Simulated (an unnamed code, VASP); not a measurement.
**RbCl: VASP beside the unnamed code**

Wanted: the spread between two codes on one cell, functional and k mesh.

Main program and level: unnamed code; plane waves, with VASP 6.6.1 beside it; single point at PBE.

The database entry behind the starting cell differs from later determinations by our own check (about 0.5 % short), so it need not match the best structure at ambient conditions.

## Step 1: The structure

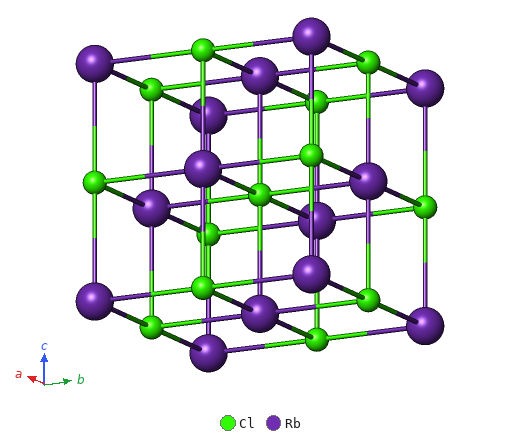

The cell as given, from a free direction (chlorine green, rubidium purple). Some periodic images of atoms are drawn too.

## Step 2: VASP: single point, PBE

With cell and atoms fixed, the geometry can't cause a difference; cores, projectors, grids and the points listed under the comparison can.

Lines of VASP's logs that name or quote its potential files are left out.

INCAR

```
SYSTEM = RbCl
PREC = Accurate
ENCUT = 400
EDIFF = 1E-05
NELM = 100
ISMEAR = 0
SIGMA = 0.05
LREAL = .FALSE.
ALGO = Normal
GGA = PE
NBANDS = 40
LWAVE = .FALSE.
LCHARG = .FALSE.
KPAR = 8
ICORELEVEL = 1
```

POSCAR

```
RbCl
1.0
    0.0000000000     -6.5480000000      0.0000000000
   -6.5480000000      0.0000000000      0.0000000000
    0.0000000000      0.0000000000     -6.5480000000
Cl Rb Cl
1 4 3
Direct
    0.0000000000      0.5000000000      0.0000000000
    0.5000000000      0.0000000000      0.5000000000
    0.0000000000      0.5000000000      0.5000000000
    0.5000000000      0.5000000000      0.0000000000
    0.0000000000      0.0000000000      0.0000000000
    0.5000000000      0.0000000000      0.0000000000
    0.0000000000      0.0000000000      0.5000000000
    0.5000000000      0.5000000000      0.5000000000
```

KPOINTS

```
Automatic mesh
0
Gamma
4 4 4
0 0 0
```

Potentials, in the order of the species: Cl, Rb_sv and Cl (PBE family, release 64).

Command:

```sh
> mpirun -np 8 vasp_std
```

Numbers of over 12 decimals in the logs are rounded to 6 here.

Log:

```text
[banner, memory and clock lines left out]
running    8 mpi-ranks, on    1 nodes
 distrk:  each k-point on    1 cores,    8 groups
 distr:  one band on    1 cores,    1 groups

 POSCAR found type information on POSCAR ClRbCl
 POSCAR found :  3 types and       8 ions
|                                                                             |
|           W    W    AA    RRRRR   N    N  II  N    N   GGGG   !!!           |
|           W    W   A  A   R    R  NN   N  II  NN   N  G    G  !!!           |
|           W    W  A    A  R    R  N N  N  II  N N  N  G       !!!           |
|           W WW W  AAAAAA  RRRRR   N  N N  II  N  N N  G  GGG   !            |
|           WW  WW  A    A  R   R   N   NN  II  N   NN  G    G                |
|           W    W  A    A  R    R  N    N  II  N    N   GGGG   !!!           |
|                                                                             |
|     For optimal performance we recommend to set                             |
|       NCORE = 2 up to number-of-cores-per-socket                            |
|     NCORE specifies how many cores store one orbital (NPAR=cpu/NCORE).      |
|     This setting can greatly improve the performance of VASP for DFT.       |
|     The default, NCORE=1 might be grossly inefficient on modern             |
|     multi-core architectures or massively parallel machines. Do your        |
|     Unfortunately you need to use the default for GW and RPA                |
|     calculations (for HF NCORE is supported but not extensively tested      |
|     yet).                                                                   |
|                                                                             |

 LDA part: xc-table for (Slater+PW92), standard interpolation
 POSCAR, INCAR and KPOINTS ok, starting setup
 FFT: planning ... GRIDC
 FFT: planning ... GRID_SOFT
 FFT: planning ... GRID
 WAVECAR not read
 entering main loop
       N       E                     dE             d eps       ncg     rms          rms(c)
DAV:   1     0.410460254203E+03    0.41046E+03   -0.24367E+04   800   0.112E+03
DAV:   2     0.101452893670E+02   -0.40031E+03   -0.38759E+03  1080   0.245E+02
DAV:   3    -0.271680328628E+02   -0.37313E+02   -0.37210E+02  1088   0.784E+01
DAV:   4    -0.280257187189E+02   -0.85769E+00   -0.85651E+00  1136   0.125E+01
DAV:   5    -0.280623696002E+02   -0.36651E-01   -0.36649E-01  1128   0.190E+00    0.637E+00
DAV:   6    -0.266461857410E+02    0.14162E+01   -0.30373E+00   888   0.524E+00    0.514E+00
DAV:   7    -0.265636575048E+02    0.82528E-01   -0.84419E-01   968   0.279E+00    0.303E+00
DAV:   8    -0.266225350655E+02   -0.58878E-01   -0.10105E-01   928   0.129E+00    0.411E-01
DAV:   9    -0.266292896612E+02   -0.67546E-02   -0.31548E-02   928   0.549E-01    0.206E-01
DAV:  10    -0.266323923815E+02   -0.31027E-02   -0.49779E-03   896   0.293E-01    0.469E-02
DAV:  11    -0.266325505017E+02   -0.15812E-03   -0.36474E-04  1032   0.711E-02    0.157E-02
DAV:  12    -0.266325936249E+02   -0.43123E-04   -0.65754E-05   744   0.337E-02    0.129E-02
DAV:  13    -0.266325952465E+02   -0.16216E-05   -0.41019E-06   624   0.926E-03
   1 F= -.26632595E+02 E0= -.26632595E+02  d E =-.171275E-10
```

Parts of OUTCAR (step 2):

```text
ion  position               nearest neighbor table
   1  0.000  0.500  0.000-   3 3.27   4 3.27   5 3.27   3 3.27   5 3.27   4 3.27
   2  0.500  0.000  0.500-   6 3.27   7 3.27   8 3.27   6 3.27   8 3.27   7 3.27   4 4.63   5 4.63
                             3 4.63   3 4.63   4 4.63   4 4.63   4 4.63   3 4.63   5 4.63   5 4.63
   3  0.000  0.500  0.500-   1 3.27   7 3.27   8 3.27   1 3.27   7 3.27   8 3.27   5 4.63   4 4.63
                             5 4.63   2 4.63   5 4.63   2 4.63   5 4.63   2 4.63   4 4.63   4 4.63
   4  0.500  0.500  0.000-   1 3.27   6 3.27   8 3.27   8 3.27   6 3.27   1 3.27   2 4.63   3 4.63
                             5 4.63   2 4.63   5 4.63   2 4.63   2 4.63   3 4.63   3 4.63   5 4.63
   5  0.000  0.000  0.000-   1 3.27   6 3.27   7 3.27   7 3.27   1 3.27   6 3.27   2 4.63   3 4.63
                             4 4.63   2 4.63   3 4.63   4 4.63   3 4.63   2 4.63   4 4.63   3 4.63
   6  0.500  0.000  0.000-   2 3.27   4 3.27   5 3.27   2 3.27   4 3.27   5 3.27
   7  0.000  0.000  0.500-   2 3.27   3 3.27   5 3.27   5 3.27   3 3.27   2 3.27
   8  0.500  0.500  0.500-   2 3.27   3 3.27   4 3.27   4 3.27   2 3.27   3 3.27

  LATTYP: Found a simple cubic cell.
 ALAT       =     6.5480000000

 Subroutine GETGRP returns: Found 48 space group operations
 (whereof 16 operations were pure point group operations)

The static configuration has the point symmetry D_4h.
 The point group associated with its full space group is O_h .

 Found     10 irreducible k-points:

   k-points           NKPTS =     10   k-points in BZ     NKDIM =     10   number of bands    NBANDS=     40

   dimension x,y,z NGX =    48 NGY =   48 NGZ =   48
   dimension x,y,z NGXF=    96 NGYF=   96 NGZF=   96

   ENCUT  =  400.0 eV  29.40 Ry    5.42 a.u.  10.68 10.68 10.68*2*pi/ulx,y,z

   NELECT =      64.0000    total number of electrons

 k-points in reciprocal lattice and weights: Automatic mesh
   0.00000000  0.00000000  0.00000000       0.016
   0.25000000  0.00000000  0.00000000       0.094
   0.50000000  0.00000000  0.00000000       0.047
   0.25000000  0.25000000  0.00000000       0.188
   0.50000000  0.25000000  0.00000000       0.188
   0.50000000  0.50000000  0.00000000       0.047
   0.25000000  0.25000000  0.25000000       0.125
   0.50000000  0.25000000  0.25000000       0.188
   0.50000000  0.50000000  0.25000000       0.094
   0.50000000  0.50000000  0.50000000       0.016

 the core state eigenenergies are
   1-  1s  -2743.1644  2s   -244.8351  2p   -183.7450
   2-  1s -15025.3692  2s  -2001.6462  2p  -1773.5794  3s   -291.7008  3p   -218.5738
       3d    -97.6961
   3-  1s -15025.3693  2s  -2001.6463  2p  -1773.5795  3s   -291.7009  3p   -218.5739
       3d    -97.6962
   4-  1s -15025.3693  2s  -2001.6463  2p  -1773.5795  3s   -291.7009  3p   -218.5739
       3d    -97.6962
   5-  1s -15025.3693  2s  -2001.6463  2p  -1773.5795  3s   -291.7009  3p   -218.5739
       3d    -97.6962
   6-  1s  -2743.1646  2s   -244.8352  2p   -183.7451
   7-  1s  -2743.1646  2s   -244.8352  2p   -183.7451
   8-  1s  -2743.1646  2s   -244.8352  2p   -183.7451

 E-fermi :  -1.6061

 k-point     1 :       0.0000    0.0000    0.0000
  band No.  band energies     occupation
    ...
     28      -1.9199      2.00000
     29      -1.9199      2.00000
     30      -1.8195      2.00000
     31      -1.8195      2.00000
     32      -1.8195      2.00000
     33       3.2262      0.00000
     34       4.3767      0.00000
     35       4.3767      0.00000
     36       4.3767      0.00000
     37       6.1836      0.00000
    ...

 k-point     2 :       0.2500    0.0000    0.0000
  band No.  band energies     occupation
    ...
     28      -1.9677      2.00000
     29      -1.9142      2.00000
     30      -1.9142      2.00000
     31      -1.8441      2.00000
     32      -1.8441      2.00000
     33       3.6762      0.00000
     34       4.5558      0.00000
     35       4.7879      0.00000
     36       4.7879      0.00000
     37       5.6335      0.00000
    ...

 k-point     3 :       0.5000    0.0000    0.0000
  band No.  band energies     occupation
    ...
     28      -2.0578      2.00000
     29      -1.8885      2.00000
     30      -1.8885      2.00000
     31      -1.8884      2.00000
     32      -1.8884      2.00000
     33       4.6009      0.00000
     34       4.6009      0.00000
     35       5.0653      0.00000
     36       5.0653      0.00000
     37       5.8746      0.00000
    ...

  Total        2.0159362      2.0159362      2.0159362     -0.0000000      0.0000000     -0.0000000
  in kB       11.5043304     11.5043304     11.5043304     -0.0000000      0.0000000     -0.0000000
  external PRESSURE =      11.5043304 kB  Pullay stress =       0.0000000 kB

  energy-cutoff  :      400.00
  volume of cell :      280.75
      direct lattice vectors                 reciprocal lattice vectors
     0.000000000 -6.548000000  0.000000000     0.000000000 -0.152718387  0.000000000
    -6.548000000  0.000000000  0.000000000    -0.152718387  0.000000000  0.000000000
     0.000000000  0.000000000 -6.548000000     0.000000000  0.000000000 -0.152718387

 POSITION                                       TOTAL-FORCE (eV/Angst)
 -----------------------------------------------------------------------------------
     -3.27400      0.00000      0.00000         0.000000      0.000000      0.000000
      0.00000     -3.27400     -3.27400         0.000000      0.000000      0.000000
     -3.27400      0.00000     -3.27400         0.000000      0.000000      0.000000
     -3.27400     -3.27400      0.00000         0.000000      0.000000      0.000000
      0.00000      0.00000      0.00000         0.000000      0.000000      0.000000
      0.00000     -3.27400      0.00000         0.000000      0.000000      0.000000
      0.00000      0.00000     -3.27400         0.000000      0.000000      0.000000
     -3.27400     -3.27400     -3.27400         0.000000      0.000000      0.000000
 -----------------------------------------------------------------------------------
    total drift:                               -0.000000     -0.000000     -0.000000

  FREE ENERGIE OF THE ION-ELECTRON SYSTEM (eV)
  ---------------------------------------------------
  free  energy   TOTEN  =       -26.6325952465 eV

  energy  without entropy=      -26.6325952465  energy(sigma->0) =      -26.63259525

[... 3 further parts left out ...]
```

The run ends at a pressure of 1.15 GPa.

## Step 3: unnamed code: single point, PBE

The unnamed code runs on its default PAW (the set named soft_2) files.

The same cell, functional, mesh and smearing now go to the unnamed code, which takes its cutoff from its data sets.

input.yaml

```yaml
crystal:
  lattice:
    - [0.0, -6.548, 0.0]
    - [-6.548, 0.0, 0.0]
    - [0.0, 0.0, -6.548]
  atoms:
    - { symbol: Cl, position: [0.0, 0.5, 0.0] }
    - { symbol: Rb, position: [0.5, 0.0, 0.5] }
    - { symbol: Rb, position: [0.0, 0.5, 0.5] }
    - { symbol: Rb, position: [0.5, 0.5, 0.0] }
    - { symbol: Rb, position: [0.0, 0.0, 0.0] }
    - { symbol: Cl, position: [0.5, 0.0, 0.0] }
    - { symbol: Cl, position: [0.0, 0.0, 0.5] }
    - { symbol: Cl, position: [0.5, 0.5, 0.5] }
hamiltonian:
  xc: pbe
  pseudopotentials: { kind: paw }
kpoints:
  mp_grid: { grid: [4, 4, 4] }
scf:
  occupations: { method: gaussian, width: 0.05 }
  n_extra_bands: 6
output:
  forces: true
  stress: true
  eigenvalues: true
```

Command:

```sh
> dft run input.yaml --threads 4 --pin off --max-ram 9216MiB --backend cpu --events-out ev --progress --plain --runs-dir out
```

Log:

```text
scf.n_extra_bands = 6 over 32 filled bands (N_el = 64.0): the run solves 38 bands
Engine: dft, aarch64-unknown-linux-gnu
Pseudopotentials: kind: paw
Pseudopotential: Cl, paw, valence charge 7, recommended cutoff 420 eV (normal), Cl.paw
Pseudopotential: Rb, paw, valence charge 9, recommended cutoff 420 eV (normal), Rb.paw
Functional definition: PBE
  parameter kappa = 0.804
  parameter beta = 0.066725
  exchange = pbe_x(kappa = kappa, mu = beta*pi^2/3)
  correlation = pbe_c(beta = beta)
Crystal: 8 atoms, lattice volume = 280.754 Å³
Basis set: ecut = 420 eV, 5449 PW (Γ), exchange–correlation on 90×90×90 points (8 copies of the dense FFT grid, shifted against one another)
Bands: 38, of which v1, the nominal top of the filled ones, is band 32 counted from 1 (31 counted from 0)
Symmetry: 192 space group operations
Space group: Fm-3m (ITA 225), of the structure as read, at distance tolerance 6.5e-5 Å
k-points: 10 of 64
Non-local potential: Cl, projectors of the file, l = 0: 2, l = 1: 2, l = 2: 2
Non-local potential: Rb, projectors of the file, l = 0: 3, l = 1: 2, l = 2: 2
PAW form: soft (Blöchl's): semilocal exchange-correlation on the pseudo side does not see the compensation charge
PAW one-centre angular grid: Cl, 110 points (default); XC on 64 Gauss nodes
PAW one-centre angular grid: Rb, 110 points (default); XC on 64 Gauss nodes
Initial density: superposition of atomic densities (neutral atoms: chi_scale 0, normalization atom), corrected by the library's trained network
Initial wavefunctions: pseudopotential atomic-orbital guess
Functional: x = pbe(κ = 0.804, μ = 0.219515), c = pbe(β = 0.066725)
SCF iter   1: F=—  HF=-17402.992822 eV  |F-HF|=—  |Δ(HF+E_count)|=         —  Δρ=3.63e-4  dr2=5.53e-4  ethr=1.77e-3  ⟨swp⟩=11.8  Hψ=1836  notcnv=0
preconditioner: auto → Resta (q_TF=auto, 2.132 Å⁻¹)  ε∞=2.8  [insulator: Δε(μ)=5.044 eV  Ē_g=12.513 eV  σ=0.050 eV  W_gap=1.00  n_scr=32 (ndim 8)  ℏωp=16.6 eV  f_vac=0.095  D(μ)=0.00/eV (n_scr^D=0)  ε∞_Penn≈2.8]
SCF iter   2: F=—  HF=-17402.993670 eV  |F-HF|=—  |Δ(HF+E_count)|=   8.48e-4  Δρ=1.39e-4  dr2=3.27e-5  ethr=8.63e-7  ⟨swp⟩=3.7  Hψ=1044  notcnv=0  defer=3
SCF iter   3: F=—  HF=-17402.993622 eV  |F-HF|=—  |Δ(HF+E_count)|=   4.86e-5  Δρ=7.27e-5  dr2=1.04e-5  ethr=5.11e-8  ⟨swp⟩=2.4  Hψ=593  notcnv=0  defer=3
SCF iter   4: F=—  HF=-17402.993643 eV  |F-HF|=—  |Δ(HF+E_count)|=   2.16e-5  Δρ=1.78e-5  dr2=1.22e-6  ethr=1.62e-8  ⟨swp⟩=2.5  Hψ=616  notcnv=0  defer=3
iter 5 did not close the SCF: its close was put off for the readings that it lacked (scf_convergence_deferred on its scf_iter line)
SCF iter   5: F=-17402.993645 eV  HF=-17402.993645 eV  |F-HF|=1.82e-8  |Δ(HF+E_count)|=   1.59e-6  Δρ=4.55e-6  dr2=8.72e-8  ethr=1.91e-9  ⟨swp⟩=2.4  Hψ=631  notcnv=0  defer=3
SCF iter   6: F=-17402.993645 eV  HF=-17402.993645 eV  |F-HF|=5.31e-10  |Δ(HF+E_count)|=   1.56e-8  Δρ=4.43e-7  dr2=5.54e-10  ethr=1.36e-10  ⟨swp⟩=7.1  Hψ=1728  notcnv=0
SCF 1 converged in 6 iterations: F = -17402.993645 eV  dr2 = 5.54e-10
  greatest PAW one-centre occupation: 0.973 electrons in one spin orbital (limit 2), on the Rb atom at site 4 (counted from 0), in its partial waves of l = 0
SCF converged after 6 iterations
Free energy (F): -17402.993645 eV
Harris-Foulkes:  -17402.993645 eV  (|F-HF|=5.31e-10)
Internal energy: -17402.993645 eV  (E = F + TS)
E sigma→0 (E₀):  -17402.993645 eV
Fermi energy:    3.628518 eV
--- Per-component energies (eV) ---
  E_band       = -416.416536
  E_kinetic    = 1421.048911
  E_local      = -3213.555458  (includes V_loc(G=0)·N_el)
  E_nonlocal   = 806.599371
  E_hartree    = 873.756821
  E_xc         = -956.089242
  E_vxc        = -1042.443182  (∫ρ·V_xc dr)
  E_paw        = -13109.399132  (= ΣΔE_a)
  E_vpaw       = -135.581087  (= ΣTr[D̂ρ^β])
  E_aug_tail   = 0.000357  (compensation charges beyond the density's cutoff)
  E_ewald      = -3225.355273
  E_smearing   = -0.000000  (= −TS)
  E_closure    = -0.000000  (closes the sum)
  Σ components = -17402.993645   (vs F -17402.993645, Δ=0.00e0)
--- Forces (eV/Å), atoms counted from 1 ---
  atom   1  Cl    -0.00000000    -0.00000000     0.00000000
  atom   2  Rb     0.00000000     0.00000000     0.00000000
  atom   3  Rb     0.00000000    -0.00000000     0.00000000
  atom   4  Rb     0.00000000     0.00000000    -0.00000000
  atom   5  Rb     0.00000000    -0.00000000     0.00000000
  atom   6  Cl    -0.00000000    -0.00000000    -0.00000000
  atom   7  Cl    -0.00000000    -0.00000000     0.00000000
  atom   8  Cl    -0.00000000     0.00000000    -0.00000000
  max |Σ_I F_I| component: 1.37e-29 eV/Å
--- Stress (GPa, compression-positive) ---
        1.150724       0.000000       0.000000
        0.000000       1.150724      -0.000000
       -0.000000       0.000000       1.150724
  P = ⅓ Tr σ = 1.1507 GPa (11.507 kbar)
--- Band table (eV; the first three rows and the last of 10) ---
  k-point 0: bands = [... 28 lower, 1.0038, 1.1032, 1.1032, 1.1032, 6.1533, 7.2982, 7.2982, 7.2982, ... 2 higher]
  k-point 1: bands = [... 28 lower, 1.0095, 1.0095, 1.0789, 1.0789, 6.6032, 7.4765, 7.7078, 7.7078, ... 2 higher]
  k-point 2: bands = [... 28 lower, 1.0350, 1.0350, 1.0350, 1.0350, 7.5269, 7.5269, 7.9836, 7.9836, ... 2 higher]
  k-point 9: bands = [... 28 lower, 0.7534, 0.7534, 0.7534, 0.7534, 8.8979, 8.8979, 8.8979, 8.8979, ... 2 higher]
```

It took 1.9 s on 4 threads of Arm Neoverse V1, shared host; peak memory 0.6 GiB.

In the SCF lines HF is the Harris–Foulkes energy and dr2 the Hartree energy of the density residual, in eV; the loop may stop once dr2 is under the threshold and the program's other checks hold. Hψ counts applications of the Hamiltonian.

The run ends at a pressure of 1.15 GPa.

## Step 4: Differences

Known differences besides the PAW data sets themselves: the cutoff is 420 eV in the unnamed code and 400 eV in VASP; VASP leaves aspherical gradient terms in its spheres out (LASPH is not set), the unnamed code keeps them. Total energies have different zeros and are not compared.

Both answers:

```csv
quantity,unnamed code,VASP,difference
pressure (GPa),1.15,1.15,0.00
gap on the k mesh (eV),5.050,5.046,+0.004
```

## Step 5: Summary of results

```yaml
difference_in_gap_on_the_k_mesh_single_point_pbe: 0.0045 eV
```

In words: The difference in gap on the k mesh is 0.0045 eV (single point, PBE), within the 0.08 eV picked in this series as the mark of a large difference. Differences of this kind measure data sets and numerical settings, not the functional's error against experiment.

[Lines on the potential files, build, host, timing and source positions are cut from VASP's logs without a mark.]

[Logs are printed without paths, hosts, clocks, repeated set-up lines and the standing remarks that a program may print on its own settings, such as how far it seeks lower states.]

[Hosts, paths, dates, database ids (printed as entryN), source tags and the programs' standing remarks are cut or masked in the printed files.]
